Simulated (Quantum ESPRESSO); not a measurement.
# Monolayer HfNCl, strain +1 %: surface electronic structure, part 2 of 3

Wanted: the bands by layer, the work function or ionisation potential, and valence spectra of monolayer HfNCl, strain +1 %. Spin–orbit coupling is left out of the bands unless a step names it.

Quantum ESPRESSO 7.5; DFT, PBEsol, plane waves, ultrasoft GBRV pseudopotentials, scalar-relativistic.

So far, gap on the k-mesh (eV): step 2 (relaxation) 2.36.

## 3. Self-consistent run

The self-consistent run comes first.

Input file scf.in:

```
&control
  calculation = 'scf'
  prefix = 'pes'
  outdir = './tmp'
  pseudo_dir = './pp'
  tprnfor = .true.
/
&system
  ibrav = 0
  nat = 6
  ntyp = 3
  ecutwfc = 40.0
  ecutrho = 200.0
  occupations = 'smearing'
  nbnd = 32
  smearing = 'fd'
  degauss = 0.00147
/
&electrons
  conv_thr = 3.6e-08
  mixing_beta = 0.3
  electron_maxstep = 120
  mixing_mode = 'local-TF'
/
ATOMIC_SPECIES
Cl 35.4500 cl_pbesol_v1.4.uspp.F.UPF
Hf 178.4900 hf_pbesol_v1.uspp.F.UPF
N 14.0070 n_pbesol_v1.2.uspp.F.UPF
CELL_PARAMETERS angstrom
 3.600232790 0.000000000 0.000000000
 -1.800116400 3.117891610 0.000000000
 0.000000000 0.000000000 21.205205550
ATOMIC_POSITIONS crystal
Cl 0.333333330 0.666666670 0.643035580
Hf 0.666666670 0.333333330 0.559948020
N 0.000000000 0.000000000 0.540057080
N 0.666666670 0.333333330 0.459942920
Hf 0.000000000 0.000000000 0.440051980
Cl 0.333333330 0.666666670 0.356964420
K_POINTS automatic
12 12 1 0 0 0
```

Command:

```bash
> OMP_NUM_THREADS=1 mpirun -n 4 pw.x -nk 4 -in scf.in > scf.out
```

Log:

```text
[banner, memory and clock lines left out]
Program PWSCF v.7.5 starts

          URL

     Message from routine setup:
     using ibrav=0 with symmetry is DISCOURAGED, use correct ibrav instead

     G-vector sticks info

     bravais-lattice index     =            0
     lattice parameter (alat)  =       6.8035  a.u.
     unit-cell volume          =    1606.3149 (a.u.)^3
     number of atoms/cell      =            6
     number of atomic types    =            3
     number of electrons       =        48.00
     number of Kohn-Sham states=           32
     kinetic-energy cutoff     =      40.0000  Ry
     charge density cutoff     =     200.0000  Ry
     scf convergence threshold =      3.6E-08
     mixing beta               =       0.3000
     number of iterations used =            8  local-TF  mixing
     Exchange-correlation= SLA  PW   PSX  PSC
                           (   1   4  10   8   0   0   0)

     celldm(1)=   6.803454  celldm(2)=   0.000000  celldm(3)=   0.000000
     celldm(4)=   0.000000  celldm(5)=   0.000000  celldm(6)=   0.000000

     crystal axes: (cart. coord. in units of alat)
               a(1) = (   1.000000   0.000000   0.000000 )
               a(2) = (  -0.500000   0.866025   0.000000 )
               a(3) = (   0.000000   0.000000   5.889954 )

     reciprocal axes: (cart. coord. in units 2 pi/alat)
               b(1) = (  1.000000  0.577351 -0.000000 )
               b(2) = (  0.000000  1.154701  0.000000 )
               b(3) = (  0.000000 -0.000000  0.169781 )

     PseudoPot. # 1 for Cl read from file:
     ./pp/cl_pbesol_v1.4.uspp.F.UPF
     Pseudo is Ultrasoft + core correction, Zval =  7.0
     Generated by new atomic code, or converted to UPF format
     Using radial grid of  909 points,  6 beta functions with:
                l(1) =   0
                l(2) =   0
                l(3) =   1
                l(4) =   1
                l(5) =   2
                l(6) =   2
     Q(r) pseudized with  8 coefficients,  rinner =    1.300   1.300   1.300
                                                       1.300   1.300

     PseudoPot. # 2 for Hf read from file:
     ./pp/hf_pbesol_v1.uspp.F.UPF
     Pseudo is Ultrasoft + core correction, Zval = 12.0
     Generated by new atomic code, or converted to UPF format
     Using radial grid of  921 points,  8 beta functions with:
                l(1) =   0
                l(2) =   0
                l(3) =   0
                l(4) =   1
                l(5) =   1
                l(6) =   2
                l(7) =   2
                l(8) =   3
     Q(r) pseudized with  6 coefficients,  rinner =    1.200   1.200   1.200
                                                       1.200   1.200   1.200
                                                       1.200

     PseudoPot. # 3 for N  read from file:
     ./pp/n_pbesol_v1.2.uspp.F.UPF
     Pseudo is Ultrasoft + core correction, Zval =  5.0
     Generated by new atomic code, or converted to UPF format
     Using radial grid of  729 points,  4 beta functions with:
                l(1) =   0
                l(2) =   0
                l(3) =   1
                l(4) =   1
     Q(r) pseudized with  8 coefficients,  rinner =    0.900   0.900   0.900

     atomic species   valence    mass     pseudopotential
     Cl                7.00    35.45000     Cl( 1.00)
     Hf               12.00   178.49000     Hf( 1.00)
     N                 5.00    14.00700     N ( 1.00)

     12 Sym. Ops., with inversion, found ( 6 have fractional translation)

   Cartesian axes

     site n.     atom                  positions (alat units)
         1        Cl     tau(   1) = (  -0.0000000   0.5773500   3.7874500  )
         2        Hf     tau(   2) = (   0.5000000   0.2886750   3.2980681  )
         3        N      tau(   3) = (   0.0000000   0.0000000   3.1809114  )
         4        N      tau(   4) = (   0.5000000   0.2886750   2.7090426  )
         5        Hf     tau(   5) = (   0.0000000   0.0000000   2.5918859  )
         6        Cl     tau(   6) = (  -0.0000000   0.5773500   2.1025040  )

     number of k points=    19  Fermi-Dirac smearing, width (Ry)=  0.0015
                       cart. coord. in units 2pi/alat
        k(    1) = (   0.0000000   0.0000000   0.0000000), wk =   0.0138889
        k(    2) = (   0.0000000   0.0962251   0.0000000), wk =   0.0833333
        k(    3) = (   0.0000000   0.1924502   0.0000000), wk =   0.0833333
        k(    4) = (   0.0000000   0.2886753   0.0000000), wk =   0.0833333
        k(    5) = (   0.0000000   0.3849004   0.0000000), wk =   0.0833333
        k(    6) = (   0.0000000   0.4811254   0.0000000), wk =   0.0833333
        k(    7) = (   0.0000000  -0.5773505   0.0000000), wk =   0.0416667
        k(    8) = (   0.0833333   0.1443376   0.0000000), wk =   0.0833333
        k(    9) = (   0.0833333   0.2405627   0.0000000), wk =   0.1666667
        k(   10) = (   0.0833333   0.3367878   0.0000000), wk =   0.1666667
        k(   11) = (   0.0833333   0.4330129   0.0000000), wk =   0.1666667
        k(   12) = (   0.0833333   0.5292380   0.0000000), wk =   0.1666667
        k(   13) = (   0.1666667   0.2886753   0.0000000), wk =   0.0833333
        k(   14) = (   0.1666667   0.3849004   0.0000000), wk =   0.1666667
        k(   15) = (   0.1666667   0.4811254   0.0000000), wk =   0.1666667
        k(   16) = (   0.1666667   0.5773505   0.0000000), wk =   0.0833333
        k(   17) = (   0.2500000   0.4330129   0.0000000), wk =   0.0833333
        k(   18) = (   0.2500000   0.5292380   0.0000000), wk =   0.1666667
        k(   19) = (   0.3333333   0.5773505   0.0000000), wk =   0.0277778

     Dense  grid:    76813 G-vectors     FFT dimensions: (  36,  36, 192)

     Smooth grid:    54995 G-vectors     FFT dimensions: (  27,  27, 162)

     Check: negative core charge=   -0.000016

     Initial potential from superposition of free atoms

     starting charge      44.0000, renormalised to      48.0000

     negative rho (up, down):  2.737E-01 0.000E+00
     Starting wfcs are   42 randomized atomic wfcs

     per-process dynamical memory:    91.2 Mb

     Self-consistent Calculation

     iteration #  1     ecut=    40.00 Ry     beta= 0.30
     Davidson diagonalization with overlap
     ethr =  1.00E-02,  avg # of iterations =  2.3

     negative rho (up, down):  2.545E-01 0.000E+00

     total energy              =    -425.49214871 Ry
     estimated scf accuracy    <      10.42731393 Ry

     iteration #  2     ecut=    40.00 Ry     beta= 0.30
     Davidson diagonalization with overlap
     ethr =  1.00E-02,  avg # of iterations =  1.0

[...]
iteration #  9     ecut=    40.00 Ry     beta= 0.30
     Davidson diagonalization with overlap
     ethr =  3.29E-05,  avg # of iterations =  5.2

     negative rho (up, down):  2.592E-01 0.000E+00

     total energy              =    -424.52117172 Ry
     estimated scf accuracy    <       0.00808426 Ry

     iteration # 10     ecut=    40.00 Ry     beta= 0.30
     Davidson diagonalization with overlap
     ethr =  1.68E-05,  avg # of iterations =  1.7

     negative rho (up, down):  2.896E-01 0.000E+00

     total energy              =    -424.51737478 Ry
     estimated scf accuracy    <       0.00745842 Ry

     iteration # 11     ecut=    40.00 Ry     beta= 0.30
     Davidson diagonalization with overlap
     ethr =  1.55E-05,  avg # of iterations =  5.9

     negative rho (up, down):  2.865E-01 0.000E+00

     total energy              =    -424.51770851 Ry
     estimated scf accuracy    <       0.00371777 Ry

     iteration # 12     ecut=    40.00 Ry     beta= 0.30
     Davidson diagonalization with overlap
     ethr =  7.75E-06,  avg # of iterations =  5.4

     negative rho (up, down):  2.679E-01 0.000E+00

     total energy              =    -424.51802809 Ry
     estimated scf accuracy    <       0.00206563 Ry

     iteration # 13     ecut=    40.00 Ry     beta= 0.30
     Davidson diagonalization with overlap
     ethr =  4.30E-06,  avg # of iterations =  4.6

     negative rho (up, down):  2.658E-01 0.000E+00

     total energy              =    -424.51799126 Ry
     estimated scf accuracy    <       0.00042762 Ry

     iteration # 14     ecut=    40.00 Ry     beta= 0.30
     Davidson diagonalization with overlap
     ethr =  8.91E-07,  avg # of iterations =  3.5

     negative rho (up, down):  2.614E-01 0.000E+00

     total energy              =    -424.51809705 Ry
     estimated scf accuracy    <       0.00010422 Ry

     iteration # 15     ecut=    40.00 Ry     beta= 0.30
     Davidson diagonalization with overlap
     ethr =  2.17E-07,  avg # of iterations =  3.7

     negative rho (up, down):  2.616E-01 0.000E+00

     total energy              =    -424.51811294 Ry
     estimated scf accuracy    <       0.00001095 Ry

     iteration # 16     ecut=    40.00 Ry     beta= 0.30
     Davidson diagonalization with overlap
     ethr =  2.28E-08,  avg # of iterations =  2.0

     negative rho (up, down):  2.616E-01 0.000E+00

     total energy              =    -424.51811320 Ry
     estimated scf accuracy    <       0.00000244 Ry

     iteration # 17     ecut=    40.00 Ry     beta= 0.30
     Davidson diagonalization with overlap
     ethr =  5.07E-09,  avg # of iterations =  2.3

     negative rho (up, down):  2.614E-01 0.000E+00

     total energy              =    -424.51811378 Ry
     estimated scf accuracy    <       0.00000052 Ry

     iteration # 18     ecut=    40.00 Ry     beta= 0.30
     Davidson diagonalization with overlap
     ethr =  1.08E-09,  avg # of iterations =  3.2

     negative rho (up, down):  2.614E-01 0.000E+00

     total energy              =    -424.51811379 Ry
     estimated scf accuracy    <       0.00000049 Ry

     iteration # 19     ecut=    40.00 Ry     beta= 0.30
     Davidson diagonalization with overlap
     ethr =  1.02E-09,  avg # of iterations =  2.2

     negative rho (up, down):  2.615E-01 0.000E+00

     End of self-consistent calculation

          k = 0.0000 0.0000 0.0000 (  6813 PWs)   bands (ev):

   -61.1071 -61.0842 -30.0795 -29.7596 -29.7596 -29.7100 -29.6846 -29.6846
   -15.3483 -15.0796 -13.4767 -12.7601  -4.2119  -4.2119  -4.2110  -3.7524
    -3.6060  -3.6060  -2.4274  -1.6277  -1.6277  -1.5615  -1.5615  -0.3273
     3.1705   3.1705   3.5047   4.4298   4.4298   4.7481   4.8776   5.4130

          k = 0.0000 0.0962 0.0000 (  6820 PWs)   bands (ev):

   -61.1061 -61.0839 -30.0755 -29.7921 -29.7651 -29.7021 -29.6979 -29.6875
   -15.2868 -15.0412 -13.4545 -12.7349  -4.4589  -4.2341  -4.1533  -3.7274
    -3.5078  -3.4720  -2.3107  -1.9315  -1.7552  -1.7195  -1.5414  -0.3173
     3.2325   3.2476   3.5913   4.4958   4.6350   4.9195   5.1046   5.5262

          k = 0.0000 0.1925 0.0000 (  6826 PWs)   bands (ev):

   -61.1036 -61.0834 -30.0668 -29.8587 -29.7800 -29.7421 -29.6955 -29.6918
   -15.1226 -14.9390 -13.3859 -12.6663  -4.7335  -4.3224  -3.9883  -3.8812
    -3.2848  -3.2423  -2.5588  -2.1762  -1.9864  -1.8708  -1.5665  -0.4175
     3.3720   3.3857   3.9244   4.6675   5.1402   5.4042   5.5222   5.8739

          k = 0.0000 0.2887 0.0000 (  6860 PWs)   bands (ev):

   -61.0999 -61.0828 -30.0620 -29.9376 -29.7999 -29.7867 -29.7069 -29.6962
   -14.9118 -14.8054 -13.2662 -12.5749  -4.9443  -4.3879  -4.0050  -3.7532
    -3.5760  -3.0296  -2.9101  -2.2354  -2.1135  -1.7766  -1.5518  -0.6146
     3.5660   3.5741   4.3141   4.8821   5.6201   5.8301   5.9407   6.3187

          k = 0.0000 0.3849 0.0000 (  6884 PWs)   bands (ev):

[...]
k = 0.0000 0.4811 0.0000 (  6878 PWs)   bands (ev):

[...]
k = 0.0000-0.5774 0.0000 (  6890 PWs)   bands (ev):

[...]
k = 0.0833 0.1443 0.0000 (  6817 PWs)   bands (ev):

[...]
k = 0.0833 0.2406 0.0000 (  6838 PWs)   bands (ev):

[...]
k = 0.0833 0.3368 0.0000 (  6866 PWs)   bands (ev):

[...]
k = 0.0833 0.4330 0.0000 (  6882 PWs)   bands (ev):

[...]
k = 0.0833 0.5292 0.0000 (  6887 PWs)   bands (ev):

[...]
k = 0.1667 0.2887 0.0000 (  6855 PWs)   bands (ev):

[...]
k = 0.1667 0.3849 0.0000 (  6868 PWs)   bands (ev):

[...]
k = 0.1667 0.4811 0.0000 (  6872 PWs)   bands (ev):

[...]
k = 0.1667 0.5774 0.0000 (  6889 PWs)   bands (ev):

[...]
k = 0.2500 0.4330 0.0000 (  6861 PWs)   bands (ev):

[...]
k = 0.2500 0.5292 0.0000 (  6862 PWs)   bands (ev):

   -61.0883 -61.0843 -30.0652 -30.0520 -29.9270 -29.8081 -29.7622 -29.7346
   -14.5148 -14.5131 -12.6738 -12.4585  -5.0842  -4.4939  -4.1404  -3.9280
    -3.5512  -3.4473  -3.3469  -2.5397  -2.1254  -1.8235  -1.2474  -0.4128
     2.1980   3.5702   5.1183   5.1936   5.4794   5.8786   6.3438   6.6957

          k = 0.3333 0.5774 0.0000 (  6885 PWs)   bands (ev):

   -61.0860 -61.0860 -30.0528 -30.0528 -29.9475 -29.8195 -29.7488 -29.7488
   -14.4985 -14.4960 -12.5388 -12.5388  -4.7877  -4.7877  -4.0220  -3.8857
    -3.8857  -3.3466  -3.2673  -2.4532  -2.4531  -1.5311  -1.5311  -0.3165
     2.0400   3.4115   5.2300   5.2300   5.5952   5.9749   6.5468   6.5469

     the Fermi energy is     0.5846 ev

!    total energy              =    -424.51811388 Ry
     estimated scf accuracy    <          4.3E-09 Ry
     smearing contrib. (-TS)   =       0.00000000 Ry
     internal energy E=F+TS    =    -424.51811388 Ry

     The total energy is F=E-TS. E is the sum of the following terms:
     one-electron contribution =   -2276.42894032 Ry
     hartree contribution      =    1142.97241027 Ry
     xc contribution           =    -180.20422939 Ry
     ewald contribution        =     889.14264556 Ry

     convergence has been achieved in  19 iterations

     negative rho (up, down):  2.615E-01 0.000E+00

     Forces acting on atoms (cartesian axes, Ry/au):

     atom    1 type  1   force =     0.00000000    0.00000000    0.00258907
     atom    2 type  2   force =     0.00000000    0.00000000    0.00178538
     atom    3 type  3   force =     0.00000000    0.00000000   -0.00000793
     atom    4 type  3   force =     0.00000000    0.00000000    0.00000793
     atom    5 type  2   force =     0.00000000   -0.00000000   -0.00178538
     atom    6 type  1   force =     0.00000000   -0.00000000   -0.00258907

     Total force =     0.004448     Total SCF correction =     0.000164

     XML data file, charge density, pseudopotentials, collected wavefunctions

                                        0.00s GPU  (     452 calls)
```

Run time: 63 s. Hardware: 4 MPI ranks of Intel Xeon at 2.70GHz, shared host.

This step gave:

```
free energy  : -5775.8632 eV
Fermi energy : 0.5846 eV
```

## 4. Planar potential and vacuum level

pp.x writes the bare plus Hartree potential and average.x takes its planar mean, whose flat part in the vacuum is the vacuum level.

Input file pp.in:

```
&inputpp
  prefix = 'pes'
  outdir = './tmp'
  filplot = 'v.dat'
  plot_num = 11
/
```

Input file average.in:

```
1
v.dat
1.0
400
3
3.779
```

Command:

```bash
> OMP_NUM_THREADS=1 pp.x -in pp.in > pp.out
> OMP_NUM_THREADS=1 average.x < average.in > average.out
```

Log:

```text
[banner, memory and clock lines left out]
Program POST-PROC v.7.5 starts

          URL

     ./tmp/pes.save/

     IMPORTANT: XC functional enforced from input :
     Exchange-correlation= PBESOL
                           (   1   4  10   8   0   0   0)
     Any further DFT definition will be discarded
     Please, verify this is what you really want

     G-vector sticks info

     Check: negative core charge=   -0.000016

     negative rho (up, down):  2.615E-01 0.000E+00

     Calling punch_plot, plot_num =  11
     Writing data to file  v.dat
     Message from routine chdens:
     namelist plot not found or invalid, exiting
```

Run time: 4.8 s. Hardware: 1 MPI rank.

Numbers from this step:

```yaml
ionisation_potential_upper_face: 6.731 eV
upper_vacuum_level_less_the_lowest_empty_level_kohn_sham_affinity: 4.375 eV
ionisation_potential_lower_face: 6.731 eV
```

The planar mean, electrostatic potential oscillates, so the rows of the table below give means over windows of 2 Å about each position, cut where the curve ends. Its maxima inside the range that stand out by 2 % of the span (Å: eV): 8.3: -1.30, 10.6: 1.20, 12.9: -1.30. Its minima: 7.6: -10.3, 9.8: -11.4, 11.5: -11.4, 13.6: -10.3.

From the valence-band maximum. Planar mean, electrostatic potential against z; means over each step:

```csv
z (Å),"planar mean, electrostatic potential (eV)"
0,6.73
2,6.73
4,6.73
6,5.87
8,-4.68
10,-4.73
12,-5.70
14,-1.75
16,6.67
18,6.73
20,6.73
```

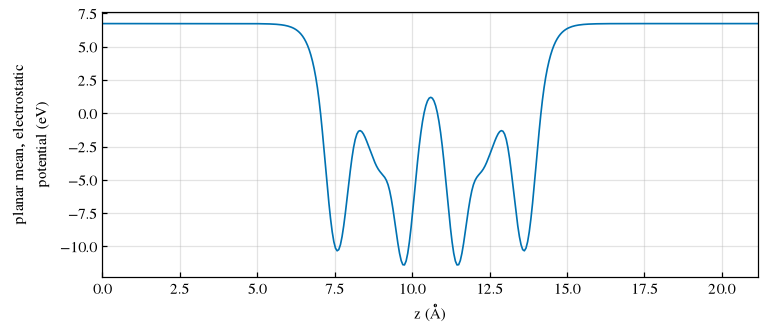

Planar mean, electrostatic potential against z.

[end of part 2 of 3]

[Logs are printed without paths, hosts, clocks, repeated set-up lines and the standing remarks that a program may print on its own settings, such as how far it seeks lower states.]

[Hosts, paths, dates, database ids (printed as entryN), source tags and the programs' standing remarks are cut or masked in the printed files.]

[Maps of the electrostatic potential energy from the unnamed code leave out the sawtooth potential of an applied field or a dipole correction, so their vacuum need not be flat; work functions include it.]
